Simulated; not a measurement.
# Single-point calculation, with input and output: CHBOSe

The run: single-point calculation of CHBOSe. Method and program: RKS B3LYP-D4/def2-TZVPP.

The geometry comes from this level: PBE0-D4/def2-TZVP.

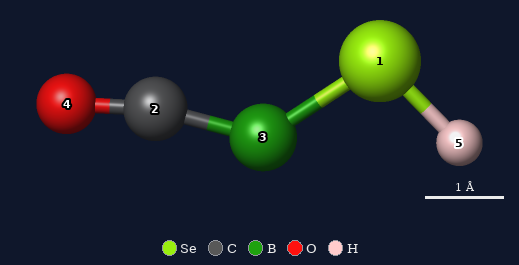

Figure 1. The structure as given in the input (ball-and-stick view, seen at a tilt; atoms are numbered from 1 in the order of the input). Bond lengths as drawn: B–C 1.44 Å, B–Se 1.84 Å, C–O 1.16 Å and H–Se 1.48 Å.

Input:
```yaml
crystal:
  periodic: [false, false, false]
  atoms:
    - {symbol: Se, position_ang: [-0.050167, 1.676539, -0.112462]}
    - {symbol: C, position_ang: [-0.450721, -1.293230, 0.025471]}
    - {symbol: B, position_ang: [0.374274, -0.109274, 0.046538]}
    - {symbol: O, position_ang: [-0.903330, -2.357728, 0.039141]}
    - {symbol: H, position_ang: [1.304679, 2.266768, 0.004885]}
basis:
  gaussian: {orbitals: def2-TZVPP}
hamiltonian: {xc: {name: B3LYP}, dispersion: d4}
```

Command:
```bash
dft run in.yaml --threads 2 --pin off --events-out ev --progress --plain --max-ram 4352MiB
```

Output:
```
Functional definition: B3LYP
  name "B3LYP"
  cite "Stephens, Devlin, Chabalowski & Frisch, J. Phys. Chem. 98, 11623 (1994) doi:10.1021/j100096a001"
  cite "Becke, Phys. Rev. A 38, 3098 (1988) doi:10.1103/PhysRevA.38.3098"
  cite "Lee, Yang & Parr, Phys. Rev. B 37, 785 (1988) doi:10.1103/PhysRevB.37.785"
  cite "Vosko, Wilk & Nusair, Can. J. Phys. 58, 1200 (1980) doi:10.1139/p80-159"
  parameter a0 = 0.2
  parameter ax = 0.72
  parameter ac = 0.81
  exchange = (1 - a0 - ax)*slater_x + ax*b88_x + a0*exact_x
  correlation = (1 - ac)*vwn_rpa_c + ac*lyp_c
968 factors; their error is unknown
mean field evaluation 1: about -69118.5314 eV, gradient 5.6e1 eV
mean field evaluation 2: about -69072.3096 eV, gradient 1.3e2 eV
mean field evaluation 4: about -69125.5539 eV, gradient 2.2e1 eV
mean field evaluation 8: about -69126.4398 eV, gradient 1.7e-1 eV
mean field evaluation 16: about -69126.7728 eV, gradient 1.3e-4 eV
mean field -69126.77275626 eV, -2540.3620429831 hartree, gradient 2.3e-5 eV, S^2 0.000000; 0 other end points of the search recorded, 0 dependent functions left out
reference -69126.77298173 eV, -2540.3620512691 hartree; 27, 27 occupied and 128, 128 virtual orbitals, 968 factors
Total energy: -69126.94883003 eV, -2540.3685135750 hartree
```

Summary:

| quantity | value |
| --- | --- |
| outcome | converged |
| total energy | −69126.9488 eV |
| mean-field energy | −69126.7730 eV |
| dispersion energy | −0.1758 eV |
| SCF solution under orbital rotations | stable |
| hardware | 2 threads of Arm Neoverse V1, 23 GiB of memory available, shared host |
| wall time | 2.6 s (CPU time 4.9 s) |
| peak memory | 0.31 GiB |
